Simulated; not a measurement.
## Run report: Ti, field-gradient calculation

Ti (P6₃/mmc, 2 atoms in the cell), computed with DFT, PBEsol, PAW with the program's default frozen-core files, scalar-relativistic, no spin polarisation.

The structure derives from an entry of the Crystallography Open Database. It belongs to a series of runs on one base structure; here: zz strain of +1 %, PAW files. Figures and captions count atoms from 1; the log counts them from 0 in places.

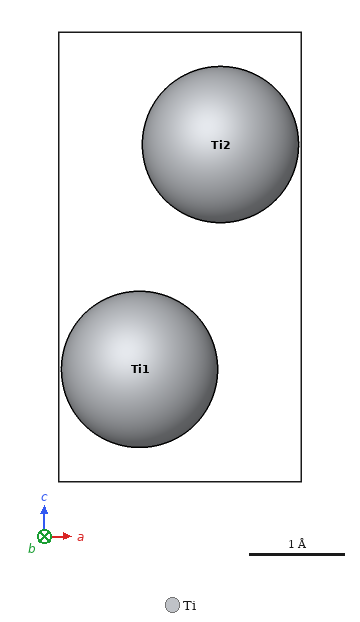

Figure 1. The input geometry (spheres-only view of the cell of the calculation, along the b axis; atoms are numbered from 1 in the order of the input).

**Input**
```yaml
crystal:
  lattice:
    - [2.9499978604, 0.0, 0.0]
    - [-1.4749989302, 2.5547730882, 0.0]
    - [0.0, 0.0, 4.73286]
  atoms:
    - { symbol: Ti, position: [0.3333333333, 0.6666666667, 0.25] }
    - { symbol: Ti, position: [0.6666666667, 0.3333333333, 0.75] }
kpoints:
  mp_grid: { grid: [13, 13, 7] }
scf:
  occupations: { method: fermi_dirac, width: 0.08 }
hamiltonian:
  xc: pbesol
  pseudopotentials: { kind: paw }
output:
  forces: true
  stress: true
  eigenvalues: true
  efg: { contact_densities: true }
  write_density: true
  write_potential: true
  elf: true
  volumetric_format: npy
```

Run on 1 thread of Arm Neoverse V1, 112 GiB of memory available, shared host.

Command:
```bash
dft run input.yaml --threads 1 --pin off --max-ram 3072MiB --backend cpu --events-out ev --progress --plain --runs-dir out
```

**The program's output**
```
Engine: dft, aarch64-unknown-linux-gnu
Pseudopotentials: kind: paw
Pseudopotential: Ti, paw, valence charge 12, recommended cutoff 420 eV (normal), Ti.paw
Functional definition: PBEsol
  exchange = pbesol_x
  correlation = pbesol_c
Crystal: 2 atoms, lattice volume = 35.670 Å³
Basis set: ecut = 420 eV, 687 PW (Γ), exchange–correlation on 40×40×64 points (8 copies of the dense FFT grid, shifted against one another)
Bands: 16, of which v1, the nominal top of the filled ones, is band 12 counted from 1 (11 counted from 0)
Symmetry: 24 space group operations
Space group: P63/mmc (ITA 194), of the structure as read, at distance tolerance 3.3e-5 Å
k-points: 84 of 1183
Non-local potential: Ti, projectors of the file, l = 0: 3, l = 1: 2, l = 2: 3, l = 3: 1
PAW form: soft (Blöchl's): semilocal exchange-correlation on the pseudo side does not see the compensation charge
PAW frozen core: Ti, regenerated for the run's functional, and the local potential with it (the file was generated under x = pbe(κ = 0.804, μ = 0.2195149727645171), c = pbe(β = 0.06672455060314922))
PAW one-centre angular grid: Ti, 590 points (default); XC on 64 Gauss nodes
Initial density: superposition of atomic densities (neutral atoms: chi_scale 0, normalization atom), corrected by the library's trained network
Initial wavefunctions: pseudopotential atomic-orbital guess
Functional: x = pbesol(κ = 0.804, μ = 0.12345679012345678), c = pbesol(β = 0.046)
SCF iter   1: F=—  HF=-4947.769776 eV  |F-HF|=—  |Δ(HF+E_count)|=         —  Δρ=7.75e-3  dr2=1.63e-2  ethr=1.77e-3  ⟨swp⟩=3.8  Hψ=5446  notcnv=0
preconditioner: auto → none  [metal: Δε(μ)=0.008 eV  Ē_g=2.800 eV  σ=0.080 eV  W_gap=0.02  n_scr=8 (ndim 8)  ℏωp=17.6 eV  f_vac=0.000  D(μ)=2.19/eV (n_scr^D=22)  sad-step TF]
SCF iter   2: F=—  HF=-4947.765131 eV  |F-HF|=—  |Δ(HF+E_count)|=   4.65e-3  Δρ=3.35e-3  dr2=3.15e-3  ethr=6.81e-5  ⟨swp⟩=2.3  Hψ=2392  notcnv=0
SCF iter   3: F=—  HF=-4947.764330 eV  |F-HF|=—  |Δ(HF+E_count)|=   8.00e-4  Δρ=3.15e-4  dr2=1.09e-5  ethr=1.31e-5  ⟨swp⟩=3.0  Hψ=2624  notcnv=0
SCF iter   4: F=—  HF=-4947.764344 eV  |F-HF|=—  |Δ(HF+E_count)|=   1.36e-5  Δρ=3.70e-5  dr2=1.51e-7  ethr=4.54e-8  ⟨swp⟩=2.0  Hψ=2264  notcnv=0
iter 5 did not close the SCF: its close was put off for the readings that it lacked (scf_convergence_deferred on its scf_iter line)
SCF iter   5: F=-4947.764344 eV  HF=-4947.764344 eV  |F-HF|=9.93e-9  |Δ(HF+E_count)|=   2.25e-7  Δρ=6.54e-6  dr2=1.25e-8  ethr=6.31e-10  ⟨swp⟩=2.3  Hψ=2019  notcnv=0
SCF iter   6: F=-4947.764344 eV  HF=-4947.764344 eV  |F-HF|=8.55e-11  |Δ(HF+E_count)|=   4.24e-9  Δρ=8.98e-7  dr2=1.42e-10  ethr=5.19e-11  ⟨swp⟩=3.5  Hψ=6584  notcnv=0
SCF 1 converged in 6 iterations: F = -4947.764344 eV  dr2 = 1.42e-10
  greatest PAW one-centre occupation: 0.999 electrons in one spin orbital (limit 2), on the Ti atom at site 1 (counted from 0), in its partial waves of l = 0
```

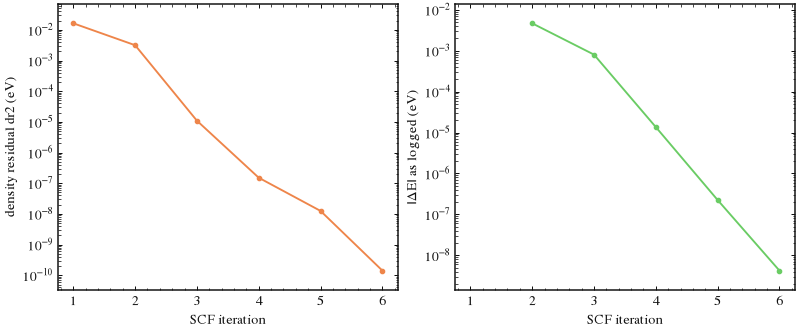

Figure 2. Convergence of the self-consistent field: density residual dr2 and size of the energy change against the SCF iteration. The residual falls at every step.

```
SCF converged after 6 iterations
Free energy (F): -4947.764344 eV
Harris-Foulkes:  -4947.764344 eV  (|F-HF|=8.55e-11)
Internal energy: -4947.714631 eV  (E = F + TS)
E sigma→0 (E₀):  -4947.739488 eV
Entropy (-TS):   -0.049713 eV (-24.857 meV/atom)
Fermi energy:    12.827972 eV
--- Per-component energies (eV) ---
  E_band       = -325.809103
  E_kinetic    = 542.703262
  E_local      = -1655.195461  (includes V_loc(G=0)·N_el)
  E_nonlocal   = 18.573603
  E_hartree    = 675.293912
  E_xc         = -192.690710
  E_vxc        = -242.057015  (∫ρ·V_xc dr)
  E_paw        = -2044.621821  (= ΣΔE_a)
  E_vpaw       = -340.421361  (= ΣTr[D̂ρ^β])
  E_aug_tail   = 0.000216  (compensation charges beyond the density's cutoff)
  E_ewald      = -2292.056401
  E_core_change = 0.278769  (= ΣΔE_core)
  E_smearing   = -0.049713  (= −TS)
  E_closure    = 0.000000  (closes the sum)
  Σ components = -4947.764344   (vs F -4947.764344, Δ=0.00e0)
--- Forces (eV/Å), atoms counted from 1 ---
  atom   1  Ti     0.00000000    -0.00000000     0.00000000
  atom   2  Ti     0.00000000     0.00000000     0.00000000
  max |Σ_I F_I| component: 0.00e0 eV/Å
--- Stress (GPa, compression-positive) ---
       -6.264524       0.000000       0.000000
        0.000000      -6.264524       0.000000
        0.000000       0.000000      -7.774313
  P = ⅓ Tr σ = -6.7678 GPa (-67.678 kbar)
--- PAW observables at the nuclei: V_zz in 10²¹ V/m², potentials from the cell's mean, atoms counted from 1 ---
  atom   1  Ti V_zz =    +1.597961   η = 0.0000   by run symmetry: allowed
            electrostatic potential = -2530.477101 V   contact ρ = 56644.944870 e/Å³
  atom   2  Ti V_zz =    +1.597961   η = 0.0000   by run symmetry: allowed
            electrostatic potential = -2530.477101 V   contact ρ = 56644.944870 e/Å³
--- Band table (eV; the first three rows and the last of 84) ---
  k-point 0: bands = ["-43.7798", "-43.6594", "-20.4489", "-19.8507", "-19.8507", "-19.8025", "-19.7619", "-19.7619", "6.7094", "10.2059", "13.4332", "13.6205", "13.6205", "13.6449", "14.0823", "14.0823"]
  k-point 1: bands = ["-43.7739", "-43.6654", "-20.4180", "-19.8463", "-19.8463", "-19.8358", "-19.7663", "-19.7663", "6.8744", "10.0984", "13.1880", "13.5562", "13.5562", "13.5562", "14.0003", "14.0003"]
  k-point 2: bands = ["-43.7574", "-43.6823", "-20.3309", "-19.9281", "-19.8340", "-19.8340", "-19.7787", "-19.7787", "7.3511", "9.6837", "12.8338", "13.3192", "13.4804", "13.4804", "13.8112", "13.8112"]
  k-point 83: bands = ["-43.6437", "-43.6411", "-20.2812", "-20.2758", "-20.1282", "-20.0858", "-19.9025", "-19.8931", "11.4113", "11.4498", "11.9075", "12.0395", "12.5891", "12.6969", "14.3193", "14.6452"]
```

**File v_z.tsv**
```
# z_ang	v_es[eV]	v_tot[eV]
# format = dft-planar-average/11
# xc	pbesol
# density_cutoff_ev	1680
# datasets	Ti=:simpson_from_first_knot:soft:shift=-797321
# lattice	2.949997860	0.000000000	0.000000000
# lattice	-1.474998930	2.554773088	0.000000000
# lattice	0.000000000	0.000000000	4.732860000
# sites	2
# site	22	0.000000000	1.703182059	1.183215000
# site	22	1.474998930	0.851591029	3.549645000
0.000000	1.274347e1	3.273561e0
0.147902	1.236665e1	2.874669e0
0.295804	1.101360e1	1.295870e0
0.443706	8.715670e0	-1.557297e0
0.591607	6.054384e0	-4.990620e0
0.739509	3.605166e0	-8.231084e0
0.887411	1.746705e0	-1.073570e1
1.035313	6.225087e-1	-1.227380e1
1.183215	2.494423e-1	-1.278539e1
1.331117	6.225087e-1	-1.227380e1
1.479019	1.746705e0	-1.073570e1
1.626921	3.605166e0	-8.231084e0
1.774822	6.054384e0	-4.990620e0
1.922724	8.715670e0	-1.557297e0
2.070626	1.101360e1	1.295870e0
2.218528	1.236665e1	2.874669e0
2.366430	1.274347e1	3.273561e0
2.514332	1.236665e1	2.874669e0
2.662234	1.101360e1	1.295870e0
2.810136	8.715670e0	-1.557297e0
2.958037	6.054384e0	-4.990620e0
3.105939	3.605166e0	-8.231084e0
3.253841	1.746705e0	-1.073570e1
3.401743	6.225087e-1	-1.227380e1
3.549645	2.494423e-1	-1.278539e1
3.697547	6.225087e-1	-1.227380e1
3.845449	1.746705e0	-1.073570e1
3.993351	3.605166e0	-8.231084e0
4.141252	6.054384e0	-4.990620e0
4.289154	8.715670e0	-1.557297e0
4.437056	1.101360e1	1.295870e0
4.584958	1.236665e1	2.874669e0
```

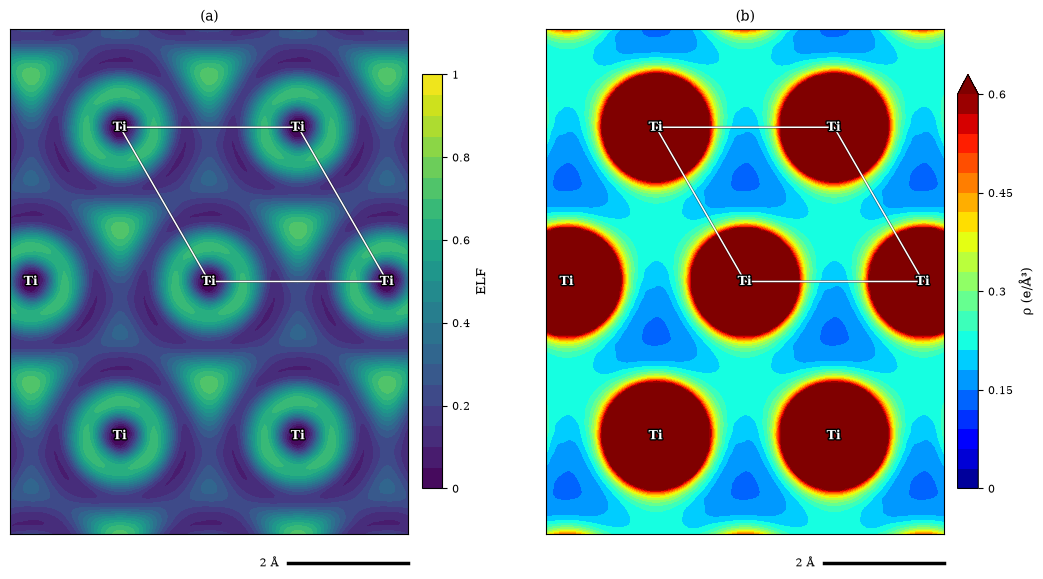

Figure 3. (a) electron localisation function; (b) valence charge density (pseudo) on the (001) plane of the conventional cell. Atoms in the plane: Ti. Away from the nuclei the density in this plane falls to 0.15 e/Å³ at its lowest. The strong features right at Ti lie inside the PAW spheres (semicore, d or f shells) and say nothing about bonding. Core electrons are frozen (PAW), so the fields are smoothed inside the atomic spheres.

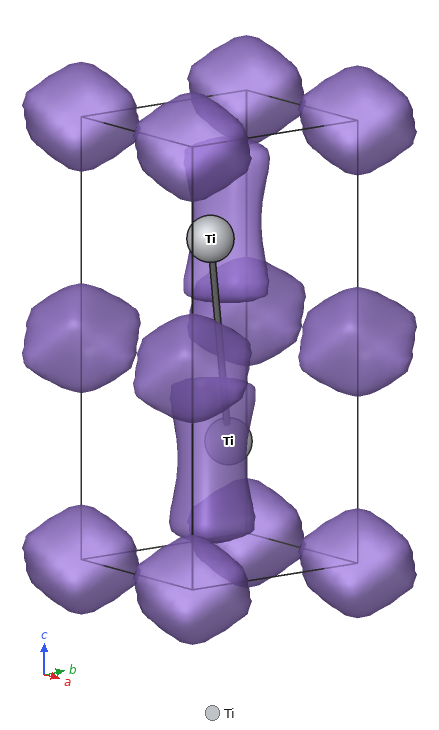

Figure 4. Isosurface of the electron localisation function at 0.55 (purple), seen slightly off an axis. Only the valence region is drawn (cores and ρ < 0.01 e/Å³ removed). Sticks mark near contacts. The outline is the cell set on symmetry axes. Values along the shortest contacts: Ti–Ti (2.92 Å): the ELF is about 0.20 at the midpoint (no localised pair between them).

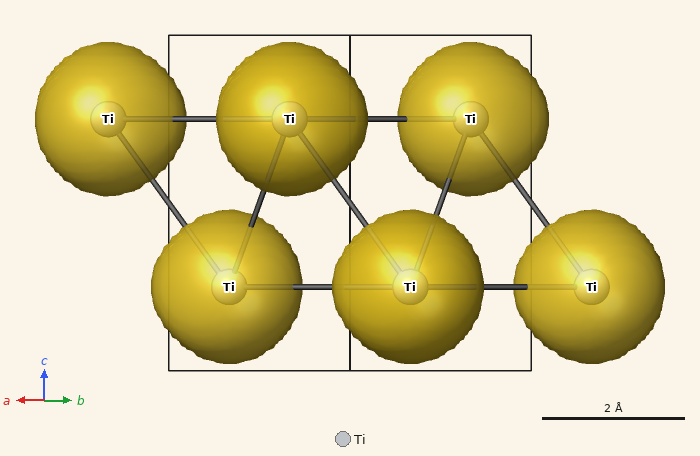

Figure 5. Isosurface of the valence electron density at 0.3 e/Å³ (yellow), seen along [110]. Sticks mark near contacts. The outline is the cell set on symmetry axes. At this value the density breaks into separate islands; it holds about 80 % of the electrons treated as valence (semicore included). It is pinched off along the Ti–Ti (2.92 Å) contacts. On the grid the lowest density along these lines, outside the cores, is 0.18 e/Å³ (Ti–Ti, 2.92 Å).

**Summary**

| quantity | value |
| --- | --- |
| outcome | converged |
| space group (tolerance 0.01 Å) | P6₃/mmc (194) |
| electrons treated | 24 |
| free energy | −4947.7643 eV |
| Fermi energy | 12.828 eV |
| pressure | −6.77 GPa |
| field gradient V_zz (10²¹ V/m²) | Ti 1.60, Ti 1.60 |
| largest force (length of the vector) | under 0.001 eV/Å |
| wall time | 4.5 s |
| peak memory | 0.35 GiB |

**Notes**

The cell is under a tension of 6.8 GPa at this level, so it is not at its equilibrium volume.
